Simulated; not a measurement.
## Al: single-point calculation

- system: Al (1 atom in the cell)
- method: DFT, LDA, paw_fr, spin-orbit coupling

The structure derives from a Materials Project entry. Figures and captions count atoms from 1; the log counts them from 0 in places.

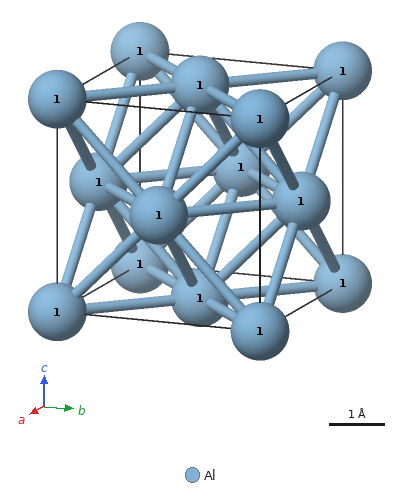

Fig. 1: The input geometry (ball-and-stick view of the cell 4 times as large as that of the calculation, set on its symmetry axes, seen slightly off an axis; atoms are numbered from 1 in the order of the input). Near neighbours in the crystal (not all of them lie inside the picture): Al has 12 Al at 2.82 Å.

## The input
```yaml
crystal:
  lattice:
    - [0.0, 1.9918063466, 1.9918063466]
    - [1.9918063466, 0.0, 1.9918063466]
    - [1.9918063466, 1.9918063466, 0.0]
  atoms:
    - { symbol: Al, position: [0.0, 0.0, 0.0] }
basis:
  ecutwfc: 420
kpoints:
  mp_grid: { grid: [18, 18, 18] }
hamiltonian:
  xc: lda
  pseudopotentials: { kind: paw_fr }
scf:
  occupations: { method: gaussian, width: 0.1 }
  algorithm: direct_min
output:
  forces: true
  eigenvalues: true
  stress: true
magnetization:
  noncollinear: true
  spin_orbit: true
```

Run as:
```bash
dft run input.yaml --threads 4 --pin off --max-ram 8192MiB --backend cpu --events-out ev --progress --plain --runs-dir out
```

## What the program printed
```
Engine: dft, x86_64-unknown-linux-gnu
Pseudopotentials: kind: paw_fr
Pseudopotential: Al, paw_fr, valence charge 3, recommended cutoff 420 eV (normal), Al.paw#standard-fr
Functional definition: SPW92
  exchange = slater_x
  correlation = pw_c
non-collinear run that drives no moment, with spin-orbit: no starting moment large enough to seed its density (crystal.atoms[].spin), no starting occupations that ask for one, no magnetisation constraint and no magnetic field, so the semilocal B_xc is pinned to zero
Crystal: 1 atoms, lattice volume = 15.804 Å³
Basis set: ecut = 420 eV, 331 PW (Γ)
Bands: 12, of which v1, the nominal top of the filled ones, is band 3 counted from 1 (2 counted from 0)
Symmetry: 48 space group operations + 48 with time reversal
Magnetic group: BNS 225.117 (UNI 1619), of the structure as read, at distance tolerance 2.5e-5 Å
k-points: 195 of 5832
Projection manifold: j_resolved (fully-relativistic pseudo-atomic orbitals)
Non-local potential: Al, projectors of the file, l = 0: 2, l = 1: 4, l = 2: 2
PAW form: soft (Blöchl's): semilocal exchange-correlation on the pseudo side does not see the compensation charge
PAW frozen core: Al, regenerated for the run's functional, and the local potential with it (the file was generated under x = pbe(κ = 0.804, μ = 0.2195149727645171), c = pbe(β = 0.06672455060314922))
PAW one-centre angular grid: Al, 110 points (default); XC on 64 Gauss nodes
Initial density: superposition of atomic densities (chi_scale 0.1, normalization cell)
Initial wavefunctions: pseudopotential atomic-orbital guess
Functional: x = slater, c = lda
iter 1 solved again at ethr=2.56e-3 eV; its pass at ethr=1.00e-1 eV (dr2=7.68e-2 eV) is discarded
SCF iter   1: F=—  HF=-512.930613 eV  |F-HF|=—  |Δ(HF+E_count)|=         —  Δρ=2.18e-2  dr2=7.66e-2  dr2_m=0.00e0 (ungated)  ethr=2.56e-3  |M|=0.00e0 ∫|m|=0.00e0 μB  |m|>n=0.0e0 m-floor=0.0e0 τ_xc=0.0e0  ⟨swp⟩=3.5  Hψ=15350  notcnv=0
preconditioner: auto → none  [metal: Δε(μ)=0.021 eV  Ē_g=13.487 eV  σ=0.100 eV  W_gap=0.12  n_scr=0 (ndim 8)  ℏωp=16.2 eV  f_vac=0.000  D(μ)=0.59/eV (n_scr^D=0)]
iter 2 solved again at ethr=2.09e-6 eV; its pass at ethr=2.55e-3 eV (dr2=6.26e-5 eV) is discarded
SCF iter   2: F=—  HF=-512.877483 eV  |F-HF|=—  |Δ(HF+E_count)|=   5.31e-2  Δρ=7.38e-4  dr2=9.20e-5  dr2_m=0.00e0 (ungated)  ethr=2.09e-6  |M|=0.00e0 ∫|m|=0.00e0 μB  |m|>n=0.0e0 m-floor=0.0e0 τ_xc=0.0e0  ⟨swp⟩=3.9  Hψ=8794  notcnv=0  defer=12
eigensolver tolerance schedule calibrated: the retry pair's looser diagonalisation under-reported the residual by θ = 0.32 (0.10/decade); ethr = c·dr2/N_el runs at the constant in force after the calibration composes with the one it found (an armed cap, an earlier calibration), c = 9.3e-2
SCF iter   3: F=-512.877430 eV  HF=-512.877430 eV  |F-HF|=3.33e-8  |Δ(HF+E_count)|=   5.22e-5  Δρ=1.01e-5  dr2=1.33e-8  dr2_m=0.00e0 (ungated)  ethr=2.09e-6  |M|=0.00e0 ∫|m|=0.00e0 μB  |m|>n=0.0e0 m-floor=0.0e0 τ_xc=0.0e0  ⟨swp⟩=2.0  Hψ=2970  notcnv=0  defer=6
the search or the solves at the SCF's close seem to have found levels that the self-consistency loop had missed (the run counts 6). By its estimate they hold under 1e-12 electrons; where the run keeps them, the occupations were computed again with them
SCF 1 converged in 3 iterations: F = -512.877430 eV  dr2 = 1.33e-8
  Residual-converged pass: ⟨swp⟩=3.9  Hψ=4008  notcnv=0  max |occ|·‖R‖ = 6.7e-6 eV (tolerance 6.7e-6 eV)  dr2=2.74e-8  dr2_m=0.00e0 (ungated)  dr2_onsite=3.34e-8  max |Δocc| = 5.5e-7
  greatest PAW one-centre occupation: 0.457 electrons in one spin orbital (limit 2), on the Al atom at site 0 (counted from 0), in its partial waves of l = 0
SCF converged after 3 iterations
Stability not checked: this state was not tested for a lower state beside it, because a direct minimisation reached the state, and no test of it is asked (direct_minimisation; see scf.lower_state_search)
Magnetization: |M| = 0.0000 μB,  M = (+0.0000, +0.0000, +0.0000) μB
Absolute magnetization: 0.0000 μB (∫|m|)
  site 0: m = (+0.0000, +0.0000, +0.0000) μB, |m| = 0.0000 μB  (R = 1.16 Å)
Free energy (F): -512.877430 eV
Harris-Foulkes:  -512.877430 eV  (|F-HF|=3.33e-8)
Internal energy: -512.874446 eV  (E = F + TS)
E sigma→0 (E₀):  -512.875938 eV
Entropy (-TS):   -0.002984 eV (-2.984 meV/atom)
Fermi energy:    8.180088 eV
--- Per-component energies (eV) ---
  E_band       = 10.998368
  E_kinetic    = 23.505476
  E_local      = 9.943091  (includes V_loc(G=0)·N_el)
  E_nonlocal   = 11.031117
  E_hartree    = 0.107949
  E_xc         = -39.616776
  E_vxc        = -29.655291  (∫ρ·V_xc dr)
  E_paw        = -443.322578  (= ΣΔE_a)
  E_vpaw       = -4.041977  (= ΣTr[D̂ρ^β])
  E_aug_tail   = -0.000004  (compensation charges beyond the density's cutoff)
  E_ewald      = -74.578472
  E_core_change = 0.055751  (= ΣΔE_core)
  E_smearing   = -0.002984  (= −TS)
  E_closure    = 0.000000  (closes the sum)
  Σ components = -512.877430   (vs F -512.877430, Δ=0.00e0)
--- Forces (eV/Å), atoms counted from 1 ---
  atom   1  Al    -0.00000000    -0.00000000    -0.00000000
  max |Σ_I F_I| component: 1.31e-31 eV/Å
--- Stress (GPa, compression-positive) ---
       -0.001249      -0.000000      -0.000000
        0.000000      -0.001249       0.000000
       -0.000000       0.000000      -0.001249
  P = ⅓ Tr σ = -0.0012 GPa (-0.012 kbar)
--- Band table (eV; the first three rows and the last of 195) ---
  k-point 0: bands = ["-3.2056", "-3.2056", "20.8783", "20.8783", "20.8783", "20.8783", "20.8797", "20.8797", "22.6101", "22.6101", "22.6791", "22.6791"]
  k-point 1: bands = ["-3.1195", "-3.1195", "19.4306", "19.4306", "20.6065", "20.6065", "20.6125", "20.6125", "23.0329", "23.0329", "23.0759", "23.0759"]
  k-point 2: bands = ["-2.8614", "-2.8614", "17.2069", "17.2069", "20.1270", "20.1270", "20.1398", "20.1398", "23.2898", "23.2898", "23.8773", "23.8773"]
  k-point 194: bands = ["6.8658", "6.8658", "7.8073", "7.8073", "8.1587", "8.1587", "9.6361", "9.6361", "22.8838", "22.8838", "24.3369", "24.3369"]
```

## Results in brief

```tsv
quantity	value
outcome	converged
space group (tolerance 0.01 Å)	Fm-3m (225)
electrons treated	3
free energy	−512.8774 eV
Fermi energy	8.180 eV
gap on the k-point mesh	none (metallic)
net moment of the cell	0.00 μB
integrated absolute moment	0.00 μB
pressure	0.00 GPa
largest force (length of the vector)	under 0.001 eV/Å
hardware	4 threads of AMD EPYC (Zen 5), 32 GiB of memory available, shared host
wall time	0.89 s (CPU time 3 s)
peak memory	0.45 GiB
```

## Remarks

Settings chosen away from the usual ones: hamiltonian.pseudopotentials set to {"kind": "paw_fr"}; magnetization set to {"noncollinear": true, "spin_orbit": true}; scf.algorithm set to direct_min.
